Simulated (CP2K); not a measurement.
# PBE/cc-pVTZ run of HF (SMILES F)

What is the energy change on altering one bond length of HF at PBE/cc-pVTZ? 

The results are computed with CP2K 2026.2.

1 further run of the same task is left out (it didn't finish).

**The experiment to reproduce.**

From NIST CCCBDB, for the gas: dipole moment 1.82 D.

The runs below are set against these values where they give the same quantity.

**1. The system as given**

HF has 2 atoms, charge 0, and is taken as a singlet. SMILES: `F`. The coordinates come from a PBE0-D4/def2-TZVP relaxation.

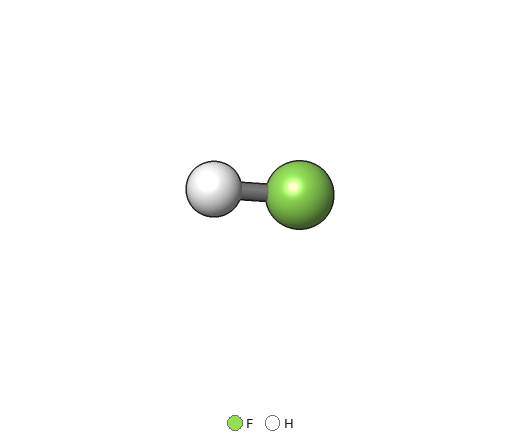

Viewed from a chosen angle; fluorine green, hydrogen white.

**2. The energy at PBE/cc-pVTZ**

The input, gas.inp:

```
&GLOBAL
 PROJECT_NAME gas
 RUN_TYPE ENERGY
 PRINT_LEVEL MEDIUM
&END GLOBAL

&FORCE_EVAL
 METHOD QUICKSTEP
 &DFT
  BASIS_SET_FILE_NAME ./cc_pvtz.basis
  POTENTIAL_FILE_NAME POTENTIAL
  CHARGE 0
  MULTIPLICITY 1
  &QS
   METHOD GAPW
   EPS_DEFAULT 1.0E-10
  &END QS
  &MGRID
   CUTOFF 280
   REL_CUTOFF 50
   NGRIDS 4
  &END MGRID
  &POISSON
   PERIODIC NONE
   POISSON_SOLVER MULTIPOLE
  &END POISSON
  &SCF
   SCF_GUESS ATOMIC
   EPS_SCF 1.0E-06
   MAX_SCF 30
   &OT ON
    MINIMIZER DIIS
    PRECONDITIONER FULL_ALL
   &END OT
   &OUTER_SCF
    EPS_SCF 1.0E-06
    MAX_SCF 5
   &END OUTER_SCF
  &END SCF
  ! exchange and correlation
  &XC
   &XC_FUNCTIONAL
    &GGA_X_PBE
    &END GGA_X_PBE
    &GGA_C_PBE
    &END GGA_C_PBE
   &END XC_FUNCTIONAL
  &END XC
  &PRINT
   &MOMENTS
    PERIODIC F
    REFERENCE COM
    MAX_MOMENT 1
   &END MOMENTS
   &MO_CUBES
    NLUMO 5
    NHOMO -1
    WRITE_CUBE F
   &END MO_CUBES
   &LOWDIN ON
   &END LOWDIN
   &HIRSHFELD OFF
   &END HIRSHFELD
  &END PRINT
 &END DFT
 ! atoms, cell and kinds
 &SUBSYS
  &CELL
   ABC [angstrom] 7.8 7.3 7.4
   PERIODIC NONE
  &END CELL
  &COORD
   UNIT bohr
   F     -0.7369932     0.2732544    -0.3711422
   H      0.7369932    -0.2732544     0.3711422
  &END COORD
  &TOPOLOGY
   &CENTER_COORDINATES
   &END CENTER_COORDINATES
  &END TOPOLOGY
  &KIND F
   BASIS_SET cc-pVTZ
   POTENTIAL ALL
   LEBEDEV_GRID 194
   RADIAL_GRID 100
  &END KIND
  &KIND H
   BASIS_SET cc-pVTZ
   POTENTIAL ALL
   LEBEDEV_GRID 194
   RADIAL_GRID 100
  &END KIND
 &END SUBSYS
&END FORCE_EVAL
```

Command:

```console
OMP_NUM_THREADS=1 cp2k.psmp -i gas.inp -o gas.out
```

Standard output:

```text
CP2K| version string:                                       CP2K version 2026.2
[...]
 GLOBAL| Method name                                                        CP2K
[...]
 GLOBAL| Run type                                                         ENERGY
[...]
 DFT| Spin restricted Kohn-Sham (RKS) calculation                            RKS
 DFT| Multiplicity                                                             1
[...]
 DFT| Charge                                                                   0
[...]
 FUNCTIONAL| GGA_X_PBE:
[...]
 FUNCTIONAL| GGA_C_PBE:
[...]
 QS| Method:                                                                GAPW
[...]
 QS| Density cutoff [a.u.]:                                                140.0
[...]
 QS| Relative density cutoff [a.u.]:                                        25.0
[...]
                             - Atoms:                                          2
[...]
                             - Spherical basis functions:                     44
[...]
 Number of electrons:                                                         10
[...]
     1 OT DIIS     0.15E+00    0.4     0.39770803       -95.4024130971 -9.54E+01
[...]
    24 OT DIIS     0.15E+00    0.4     0.00000095      -100.3837294489 -2.35E-10
  *** SCF run converged in    24 steps ***
[...]
  Overlap energy of the core charge distribution:               0.00000002274702
  Self energy of the core charge distribution:               -105.97386364366757
  Core Hamiltonian energy:                                     -4.09262342908167
  Hartree energy:                                              24.14418990396348
  Exchange-correlation energy:                                 -4.79531621820465
[...]
                     Mulliken Population Analysis
 #  Atom  Element  Kind  Atomic population                           Net charge
       1     F        1          9.306348                             -0.306348
       2     H        2          0.693652                              0.306348
 # Total charge                             10.000000                  0.000000
[...]
  Dipole moment [Debye]
    X=  0.1506611E+01 Y= -0.5592269E+00 Z=  0.7593202E+00  Total=      1.7774076
[...]
 WARNING : did not converge in ot_eigensolver
 number of iterations          299  exceeded maximum
 current gradient / target gradient   6.1601033501933579E-004  /    1.0000000000000001E-005
[...]
 HOMO - LUMO gap [eV] :    9.306464
 ENERGY| Total FORCE_EVAL ( QS ) energy [hartree]           -100.383729448904987
[...]
```

Wall time 11 s (1 thread of Arm Neoverse V1, shared host); peak memory 0.31 GiB.

**3. The distorted shape, same level**

The input, gas.inp:

```
&FORCE_EVAL
  METHOD QS
  &DFT
    BASIS_SET_FILE_NAME ./cc_pvtz.basis
    POTENTIAL_FILE_NAME POTENTIAL
    CHARGE 0
    MULTIPLICITY 1
    &QS
      METHOD GAPW
      EPS_DEFAULT 1.0E-10
    &END QS
    ! plane-wave cutoff in Ry
    &MGRID
      CUTOFF 280
      REL_CUTOFF 50
      NGRIDS 4
    &END MGRID
    ! cluster boundary conditions
    &POISSON
      PERIODIC NONE
      POISSON_SOLVER MULTIPOLE
    &END POISSON
    ! SCF settings
    &SCF
      SCF_GUESS ATOMIC
      EPS_SCF 1.0E-07
      MAX_SCF 100
      ADDED_MOS 5
      &DIAGONALIZATION
        ALGORITHM STANDARD
      &END DIAGONALIZATION
      &MIXING
        METHOD PULAY_MIXING
        ALPHA 0.2
        NBUFFER 4
      &END MIXING
    &END SCF
    ! functional
    &XC
      &XC_FUNCTIONAL
        &GGA_X_PBE
        &END GGA_X_PBE
        &GGA_C_PBE
        &END GGA_C_PBE
      &END XC_FUNCTIONAL
    &END XC
    ! extra output
    &PRINT
      &MOMENTS
        PERIODIC F
        REFERENCE COM
        MAX_MOMENT 1
      &END MOMENTS
      &MO ON
        ENERGIES T
        OCCUPATION_NUMBERS T
        NDIGITS 6
        &EACH
          QS_SCF 0
        &END EACH
        ADD_LAST NUMERIC
      &END MO
      &LOWDIN ON
      &END LOWDIN
      &HIRSHFELD OFF
      &END HIRSHFELD
    &END PRINT
  &END DFT
  &SUBSYS
    ! box in angstrom
    &CELL
      ABC [angstrom] 7.9 7.3 7.5
      PERIODIC NONE
    &END CELL
    &COORD
      F     -0.507038     0.187994    -0.255339
      H      0.390000    -0.144600     0.196400
    &END COORD
    &TOPOLOGY
      &CENTER_COORDINATES
      &END CENTER_COORDINATES
    &END TOPOLOGY
    &KIND F
      BASIS_SET cc-pVTZ
      POTENTIAL ALL
      LEBEDEV_GRID 194
      RADIAL_GRID 100
    &END KIND
    &KIND H
      BASIS_SET cc-pVTZ
      POTENTIAL ALL
      LEBEDEV_GRID 194
      RADIAL_GRID 100
    &END KIND
  &END SUBSYS
&END FORCE_EVAL

&GLOBAL
  PROJECT gas
  RUN_TYPE ENERGY
  PRINT_LEVEL MEDIUM
&END GLOBAL
```

Command:

```console
OMP_NUM_THREADS=1 cp2k.psmp gas.inp > gas.out
```

Standard output:

```text
CP2K| version string:                                       CP2K version 2026.2
[...]
 GLOBAL| Method name                                                        CP2K
[...]
 GLOBAL| Run type                                                         ENERGY
[...]
 DFT| Spin restricted Kohn-Sham (RKS) calculation                            RKS
 DFT| Multiplicity                                                             1
[...]
 DFT| Charge                                                                   0
[...]
 FUNCTIONAL| GGA_X_PBE:
[...]
 FUNCTIONAL| GGA_C_PBE:
[...]
 QS| Method:                                                                GAPW
[...]
 QS| Density cutoff [a.u.]:                                                140.0
[...]
 QS| Relative density cutoff [a.u.]:                                        25.0
[...]
                             - Atoms:                                          2
[...]
                             - Spherical basis functions:                     44
[...]
 Number of electrons:                                                         10
[...]
     1 NoMix/Diag. 0.20E+00    0.4     0.94648148      -100.3027927571 -1.00E+02
[...]
    27 Pulay/Diag. 0.20E+00    0.4     0.00000004      -100.3713150085  8.61E-07
  *** SCF run converged in    27 steps ***
[...]
  Overlap energy of the core charge distribution:               0.00000000006691
  Self energy of the core charge distribution:               -105.97386364366757
  Core Hamiltonian energy:                                     -4.28663089684201
  Hartree energy:                                              24.29948472521374
  Exchange-correlation energy:                                 -4.74630771537517
[...]
                     Mulliken Population Analysis
 #  Atom  Element  Kind  Atomic population                           Net charge
       1     F        1          9.346473                             -0.346473
       2     H        2          0.653527                              0.346473
 # Total charge                             10.000000                  0.000000
[...]
  Dipole moment [Debye]
    X=  0.1660262E+01 Y= -0.6163323E+00 Z=  0.8367334E+00  Total=      1.9586880
 ENERGY| Total FORCE_EVAL ( QS ) energy [hartree]           -100.371315008457387
[...]
```

It took 11 s on 1 thread of Arm Neoverse V1, shared host; peak memory 0.38 GiB.

**4. Results**

At PBE/cc-pVTZ:

| quantity | value |
| --- | --- |
| first shape: total energy | -100.38373 Eh |
| first shape: dipole moment | 1.78 D |
| first shape: HOMO energy | -9.10 eV |
| first shape: LUMO energy | 0.20 eV |
| first shape: HOMO–LUMO gap | 9.31 eV |
| distorted shape: total energy | -100.37132 Eh |
| distorted shape: dipole moment | 1.96 D |
| distorted shape: HOMO energy | -8.80 eV |
| distorted shape: LUMO energy | -0.99 eV |
| distorted shape: HOMO–LUMO gap | 7.81 eV |
| energy change with the F1–H2 bond stretched from 0.920 to 1.058 Å | 0.338 eV |

What this shows: With the F1–H2 bond stretched from 0.920 to 1.058 Å the energy rises by 0.34 eV (32.6 kJ/mol). The first shape isn't relaxed at this level, so the change isn't measured from a minimum. Experiment gives 1.82 D for the dipole moment (NIST CCCBDB), so the computed value is 0.04 D (2.3 %) too low.
